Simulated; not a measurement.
**Where Se_C puts its levels in the gap of SiC (P6_3mc)**

Charge states of Se_C in SiC (P6_3mc), set against the band edges. Model: a cell of 108 host atoms with 1 C taken out and 1 Se put in.

Program: an electronic-structure code. Level of theory: place-levels on r2SCAN runs: charge-transition levels and formation energies with image-charge correction and potential alignment at the atomic sites; PAW set soft_1. Results are calculated unless marked as measured.

**Measured values to reproduce.**

For SiC, 6H (bulk crystal, literature), “Charge spill-out and work function of few-layer graphene on SiC(0001)” (2018, arxiv:1806.04908) quotes earlier work: band gap (indirect gap, experimental literature value) 3.03 eV [Literature value cited in passing in the theory part; temperature and measurement method …].

## (1) Set-up

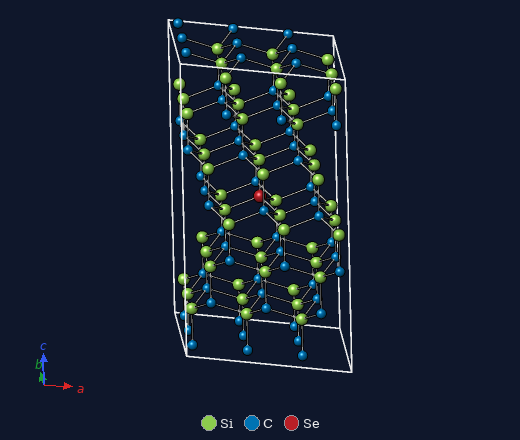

The starting structure, seen slightly off an axis (silicon green, carbon blue, selenium red). Bonds to atoms that aren't drawn are left out. Some periodic images of atoms are drawn too.

The cell holds 108 atoms: 54 Si, 53 C and 1 Se. Cell: a = 9.236 Å, b = 9.236 Å, c = 15.108 Å, α = 90.0°, β = 90.0°, γ = 120.0°. It derives from SiC (space group P6_3mc). Nearest the centre at fractional (0.556, 0.444, 0.542): Se59 at 0.00 Å, Si89 at 1.89 Å, Si53 at 1.89 Å, Si101 at 1.89 Å, Si51 at 1.89 Å, C23 at 3.08 Å, C47 at 3.08 Å, C11 at 3.08 Å.

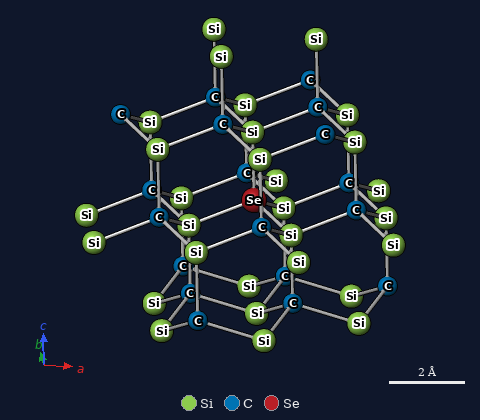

The atoms within 5 Å of the centre.

Screening for the image-charge correction: ε∞ = (7.09, 7.09, 7.35), ε0 = (10.43, 10.43, 10.95), computed on the host (DFPT, PBEsol, on the r2SCAN cell), and a cell off the functional's own equilibrium shifts the ionic part.

The cell's shortest repeat is 9.2 Å.

## (2) Charge states

A transition level is the Fermi level at which two charge states cost the same, so each charge needs its own total energy, at its own relaxed structure.

Random displacements of about 0.05 Å break the site symmetry at the start, so that the relaxation can reach a distorted minimum if there is one. Forces are taken at one point at (¼, ¼, ¼). The cell holds 1 electron more than the neutral one, with a uniform background that keeps it neutral on the whole. The electron count is odd, so at least one spin is unpaired; this run locks the moment at 1 μB.

The sampling was tested on the host first: at the k-points planned (1x1x1 shifted 0.25 0.25 0.25) its energy lies -0.041 eV an atom from the dense-mesh value, a large miss, so this sampling is coarse for the host.

One of the inputs; charge, spin and start change from state to state.

qm1_M1.relax/input.yaml reads:

```yaml
crystal:
  lattice:
    - [9.23599493, 0.0, 0.0]
    - [-4.61799746, 7.99860624, 0.0]
    - [0.0, 0.0, 15.1078644]
  atoms:
    - { symbol: Si, position: [0.11111111, 0.22222222, 0.8329854] }
    - { symbol: Si, position: [0.22222222, 0.11111111, 0.3329854] }
[... 8 atom lines left out ...]
    - { symbol: C, position: [0.22222222, 0.11111111, 0.54152848] }
[... 11 atom lines left out ...]
    - { symbol: C, position: [0.22222222, 0.44444444, 0.54152848] }
[... 5 atom lines left out ...]
    - { symbol: Si, position: [0.0, 0.66666667, 0.49972248] }
[... 11 atom lines left out ...]
    - { symbol: Si, position: [0.33333333, 0.0, 0.49972248] }
[... 3 atom lines left out ...]
    - { symbol: C, position: [0.44444444, 0.22222222, 0.70799668] }
[... 1 atom line left out ...]
    - { symbol: C, position: [0.55555556, 0.11111111, 0.54152848] }
[... 2 atom lines left out ...]
    - { symbol: Si, position: [0.55555556, 0.44444444, 0.3329854] }
    - { symbol: Si, position: [0.55555556, 0.44444444, 0.66650102] }
[... 1 atom line left out ...]
    - { symbol: Si, position: [0.33333333, 0.33333333, 0.49972248] }
[... 2 atom lines left out ...]
    - { symbol: C, position: [0.33333333, 0.33333333, 0.37436694] }
    - { symbol: C, position: [0.44444444, 0.55555556, 0.70799668] }
[... 1 atom line left out ...]
    - { symbol: Se, position: [0.55555556, 0.44444444, 0.54152848] }
[... 11 atom lines left out ...]
    - { symbol: C, position: [0.55555556, 0.77777778, 0.54152848] }
[... 17 atom lines left out ...]
    - { symbol: Si, position: [0.66666667, 0.33333333, 0.49972248] }
[... 2 atom lines left out ...]
    - { symbol: C, position: [0.66666667, 0.33333333, 0.37436694] }
    - { symbol: C, position: [0.77777778, 0.55555556, 0.70799668] }
[... 1 atom line left out ...]
    - { symbol: C, position: [0.88888889, 0.44444444, 0.54152848] }
[... 5 atom lines left out ...]
    - { symbol: Si, position: [0.66666667, 0.66666667, 0.49972248] }
[... 2 atom lines left out ...]
    - { symbol: C, position: [0.66666667, 0.66666667, 0.37436694] }
[... 2 atom lines left out ...]
    - { symbol: C, position: [0.88888889, 0.77777778, 0.54152848] }
    - { symbol: C, position: [0.77777778, 0.88888889, 0.04152848] }
  host:
    repeats: [3, 3, 1]
    atoms:
      - { symbol: Si, position: [0.33333333, 0.66666667, 0.8329854] }
      - { symbol: Si, position: [0.66666667, 0.33333333, 0.3329854] }
      # ... 10 more atoms of the perfect host
total_charge: -1
basis:
  ecutwfc: 500
  xc_grid: 2
hamiltonian:
  xc: r2scan
  pseudopotentials: { kind: paw, paw: { folder: soft_1 } }
kpoints:
  mp_grid: { grid: [1, 1, 1], shift: [0.25, 0.25, 0.25] }
magnetization:
  spin_polarized: true
  initial_magnetization: 1
  spin_locking: { lock_magnetization: hard }
scf:
  occupations: { method: fixed }
  max_iter: 100
output:
  forces: true
  charged_corrections:
    epsilon: [7.09, 7.09, 7.35]
    static_epsilon: [10.43, 10.43, 10.95]
    defect_position: [0.555556, 0.444444, 0.541528]
relax:
  f_tol: 0.02
  max_steps: 80
  random_displacement: { amplitude: 0.05, seed: 8452 }
checkpoint:
  write: "../qm1_M1.relax.run"
  compress: false
  write_wavefunctions: true
  write_every: 100000
```

The run is started by

```console
dft run input.yaml --threads 4 --pin off --max-ram 15073MiB --backend cpu --events-out ev --progress --plain --runs-dir out
```

Defect states can disperse in a cell of this size, so the energy is taken again at a 2×2×2 shifted mesh, on the relaxed structure.

The run of this state that the levels use, under r2SCAN:

qm1_M1.point/input.yaml reads:

```yaml
crystal:
  checkpoint: "../qm1_M1.relax.run"
  host: checkpoint
total_charge: -1
basis:
  ecutwfc: 500
  xc_grid: 2
hamiltonian:
  xc: r2scan
  pseudopotentials: { kind: paw, paw: { folder: soft_1 } }
kpoints:
  mp_grid: { grid: [2, 2, 2], shift: [0.5, 0.5, 0.5] }
magnetization:
  spin_polarized: true
  initial_magnetization: 1
  spin_locking: { lock_magnetization: hard }
scf:
  occupations: { method: fermi_dirac, width: 0.01 }
  max_iter: 100
output:
  forces: true
  eigenvalues: true
  charged_corrections:
    epsilon: [7.09, 7.09, 7.35]
    static_epsilon: [10.43, 10.43, 10.95]
    defect_position: [0.555556, 0.444444, 0.541528]
  eigenstates: { localisation: true }
  populations: true
  efg: {}
checkpoint:
  read: "../qm1_M1.relax.run"
  write: "../qm1_M1.point.run"
  compress: false
  write_wavefunctions: false
  write_every: 100000
```

Relaxations under r2SCAN at one point at (¼, ¼, ¼); times on 4 threads of Intel Xeon Platinum 8259CL at 2.50GHz (Skylake/Cascade Lake), shared host:

| charge | moment (μB) | occupations | outcome | steps | largest displacement against the far atoms (Å) | time |
| --- | --- | --- | --- | --- | --- | --- |
| −1 | 1 | fixed | converged | 9 | 0.46 | 11 min |
| 0 | 0 | fixed | converged | 8 | 0.47 | 4.8 min |
| +1 | 1 | fixed | converged | 8 | 0.42 | 10 min |
| +2 | 0 | fixed | converged | 7 | 0.39 | 4 min |
| 0 | 2 | fixed | converged | 15 | 0.43 | 21 min |

Single points under r2SCAN at a 2×2×2 shifted mesh; times on 4 threads of Intel Xeon Platinum 8259CL at 2.50GHz (Skylake/Cascade Lake), shared host:

| charge | moment (μB) | occupations | outcome | time |
| --- | --- | --- | --- | --- |
| −1 | 1 | fermi-dirac | converged | 9.4 min |
| 0 | 0 | fermi-dirac | converged | 4.1 min |
| +1 | 1 | fermi-dirac | converged | 9.5 min |
| +2 | 0 | fermi-dirac | converged | 3.7 min |
| 0 | 2 | fermi-dirac | converged | 11 min |

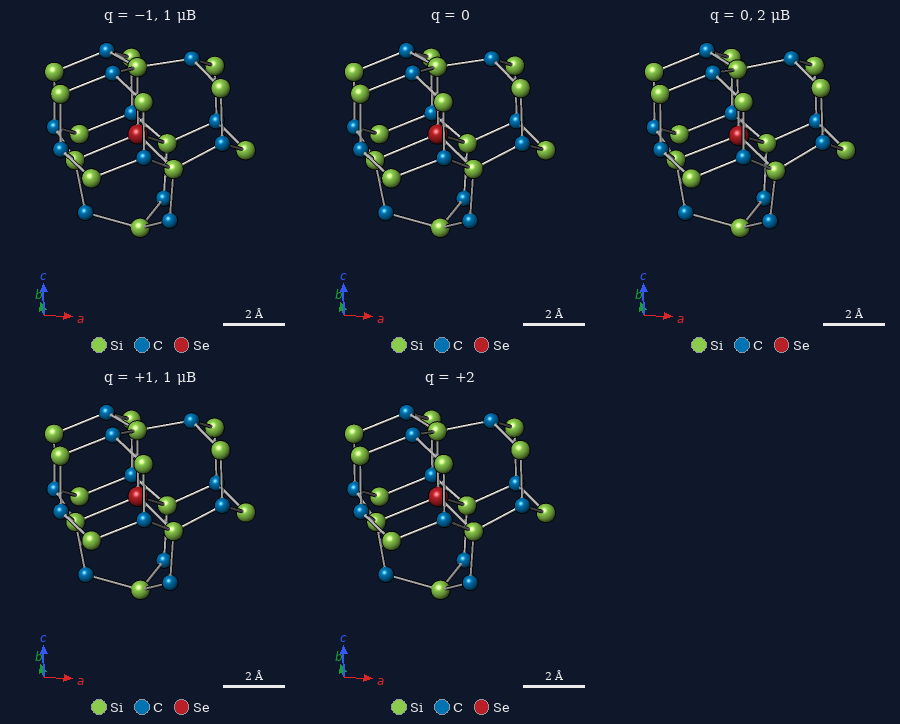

The structures near the centre after relaxation with r2SCAN, by charge.

Distances (Å) from Se59 to the nearest atoms after relaxation with r2SCAN:

| charge | moment (μB) | 1. | 2. | 3. | 4. | 5. | 6. |
| --- | --- | --- | --- | --- | --- | --- | --- |
| −1 | 1 | Si 2.25 | Si 2.27 | Si 2.27 | Si 2.30 | C 3.08 | C 3.09 |
| 0 | 0 | Si 2.24 | Si 2.27 | Si 2.27 | Si 2.31 | C 3.08 | C 3.08 |
| 0 | 2 | Si 2.25 | Si 2.25 | Si 2.26 | Si 2.30 | C 3.09 | C 3.09 |
| +1 | 1 | Si 2.24 | Si 2.25 | Si 2.25 | Si 2.27 | C 3.09 | C 3.09 |
| +2 | 0 | Si 2.23 | Si 2.23 | Si 2.23 | Si 2.24 | C 3.10 | C 3.10 |

## (3) Placing the levels, r2SCAN

A charged cell interacts with its images and the background, and its potential has another zero than the host's. place-levels removes the first by a point-charge model, screened by the static dielectric constant since the ions have relaxed around the charge, and the second by comparing potentials at atoms far from the defect.

The host is a run of the defect-free crystal in the same cutoffs, grids and k-points, so that basis and sampling errors cancel in part in the differences. The host is run in a cell of 12 atoms on a matching mesh. Its band edges are searched through the zone by a band path, so the gap is smaller than, or equal to, that on the mesh. Chemical potentials are energies per atom of C (diamond) and Se (trigonal (grey) selenium), run with the same functional and cutoff. Carbon is taken as diamond, which semilocal functionals can put about 0.1 eV an atom over graphite.

levels.point.yaml reads:

```yaml
host:
  run: host.point.run
states: [qm1_M1.point.run, q0.point.run, qp1_M1.point.run, qp2.point.run, q0_M2.point.run]
geometry_from:
  qm1_M1.point.run: qm1_M1.relax.run
  q0.point.run: q0.relax.run
  qp1_M1.point.run: qp1_M1.relax.run
  qp2.point.run: qp2.relax.run
  q0_M2.point.run: q0_M2.relax.run
  host.point.run: host.relax.run
chemical_potentials:
  C:
    energy: -251.553391
    dataset: "<sha256 of the dataset>"
  Se:
    energy: -5478.140172
    dataset: "<sha256 of the dataset>"
epsilon: [7.09, 7.09, 7.35]
static_epsilon: [10.43, 10.43, 10.95]
vertical:
  - { from: qm1_M1.point.run, to: qm1_M1.point_neutral.run }
  - { from: qp1_M1.point.run, to: qp1_M1.point_neutral.run }
  - { from: qp2.point.run, to: qp2.point_neutral.run }
```

The run is started by

```console
dft place-levels levels.point.yaml -- --threads 4 --pin off --max-ram 15073MiB
```

Numbers of over 12 decimals in the logs are rounded to 6 here.

The program printed:

```text
[... repeated set-up lines and file paths are left out, and long positions are rounded to six places ...]
(+2/+1) 1.850 eV above the valence edge, 0.519 eV under the conduction edge
(+1/0) 2.216 eV above the valence edge, 0.152 eV under the conduction edge
(0/-1) 2.404 eV above the valence edge (+2.726 eV without the band-filling correction), in the conduction band
formation energy of charge +2: +1.638 eV with the Fermi level at the valence edge
formation energy of charge +1: +3.488 eV with the Fermi level at the valence edge
formation energy of charge 0: +5.704 eV with the Fermi level at the valence edge
formation energy of charge -1: +8.108 eV with the Fermi level at the valence edge
vertical -1 to 0: no energy, since no alignment is typed
  the change from vertical[0].from (qm1_M1.point.run) to vertical[0].to (qm1_M1.point_neutral.run): by its potential at epsilon [7.09, 7.09, 7.35] it stands at 0.609 0.394 0.191, with an rms radius of about 6.0 Å (3.5 3.5 3.4 Å across the planes of the cell's [...]
vertical +1 to 0: no energy, since no alignment is typed
  the change from vertical[1].from (qp1_M1.point.run) to vertical[1].to (qp1_M1.point_neutral.run): by its potential at epsilon [7.09, 7.09, 7.35] it stands at 0.656 0.344 0.595, with an rms radius of about 4.8 Å (2.8 2.8 2.7 Å across the planes of the cell's [...]
vertical +2 to 0: no energy, since no alignment is typed
  the change from vertical[2].from (qp2.point.run) to vertical[2].to (qp2.point_neutral.run): by its potential at epsilon [7.09, 7.09, 7.35] it stands at 0.645 0.354 0.586, with an rms radius of about 4.8 Å (2.8 2.8 2.7 Å across the planes of the cell's [...]
  edges by r2scan, gap 2.368 eV; the host is sampled to repeats of 18.47 Å
  the defect's cells are sampled to repeats of 18.47 Å, like sampling
  charge +2: -53375.7498 eV with its correction of +0.990 eV, at epsilon [10.43, 10.43, 10.95], aligned at sites: +0.1622 eV, mean over 69 atomic sites at or beyond 4.62 Å from the host's site at [0.5553, 0.4447, 0.5416] by the defect at [0.5556, 0.4444, [...]
  charge +1: -53364.4658 eV with its correction of +0.373 eV, at epsilon [10.43, 10.43, 10.95], aligned at sites: +0.2069 eV, mean over 69 atomic sites at or beyond 4.62 Å from the host's site at [0.5553, 0.4447, 0.5416] by the defect at [0.5556, 0.4444, [...]
  charge 0: +0.000 eV for its dipole among its images, -0.007 omitted
  charge -1: -53340.6556 eV with its correction of -0.150 eV, at epsilon [10.43, 10.43, 10.95], aligned at sites: +0.3166 eV, mean over 69 atomic sites at or beyond 4.62 Å from the host's site at [0.5553, 0.4447, 0.5416] by the defect at [0.5556, 0.4444, [...]
  charge 0: states[4] (q0_M2.point.run) stands 0.298 eV higher, with a moment of 2.00 μB against 0.00
  of states[3] (qp2.point.run): it parts from the run at its places by a charge that spreads by about 2.8 Å along one vector (1.4 Å or more is wide), by its potential at epsilon [7.09, 7.09, 7.35], taken for that of held ions (one typed too small widens it), [...]
  of states[2] (qp1_M1.point.run): it parts from the run at its places by a charge that spreads by about 2.8 Å along one vector (1.4 Å or more is wide), by its potential at epsilon [7.09, 7.09, 7.35], taken for that of held ions (one typed too small widens [...]
  of states[1] (q0.point.run): its alignment with the host at atomic sites is doubtful: the mean over the far sites moves by -0.0511 eV from their farther parts to their nearer, more than 0.05 eV. [...]
  of states[0] (qm1_M1.point.run): it parts from the run at its places by a charge that spreads by about 3.5 Å along one vector (1.4 Å or more is wide), by its potential at epsilon [7.09, 7.09, 7.35], taken for that of held ions (one typed too small widens [...]
  of states[4] (q0_M2.point.run): its alignment with the host at atomic sites is doubtful: the mean over the far sites moves by -0.1122 eV from their farther parts to their nearer, more than 0.05 eV. [...]
  of vertical[0].from (qm1_M1.point.run): its sublattices stand up to 0.0423 Å off the host's, which by the two runs' forces adds about +0.04 eV to its energy against the host's, and moves the band edges: relax the crystal first, and build the cells on it; [...]
  of vertical[1].from (qp1_M1.point.run): its sublattices stand up to 0.0370 Å off the host's, which by the two runs' forces adds about +0.01 eV to its energy against the host's, and moves the band edges: relax the crystal first, and build the cells on it; [...]
  of vertical[2].from (qp2.point.run): it parts from the run at its places by a charge that spreads by about 2.8 Å along one vector (1.4 Å or more is wide), by its potential at epsilon [7.09, 7.09, 7.35], taken for that of held ions (one typed too small [...]
  vertical[2].to (qp2.point_neutral.run): levels filled in part (TS 0.003 eV): its energy is of no whole electron's
```

Elapsed: 1.1 s, on 4 threads of Intel Xeon Platinum 8259CL at 2.50GHz (Skylake/Cascade Lake), shared host.

(Continued in part 2 of 2.)

[Logs are printed without paths, hosts, clocks, repeated set-up lines and the standing remarks that a program may print on its own settings, such as how far it seeks lower states.]

[Hosts, paths, dates, database ids (printed as entryN), source tags and the programs' standing remarks are cut or masked in the printed files.]

[Where a table of states has a column of steps, it counts the stored structures, which are thinned; the runs took as many ionic steps or more.]

[A defect's name tells the site on which it was built; relaxed atoms can leave that site.]

[For some hosts the program warned that the k-mesh of the response run may be too coarse for force constants and the static dielectric constant; such warnings are not shown here.]
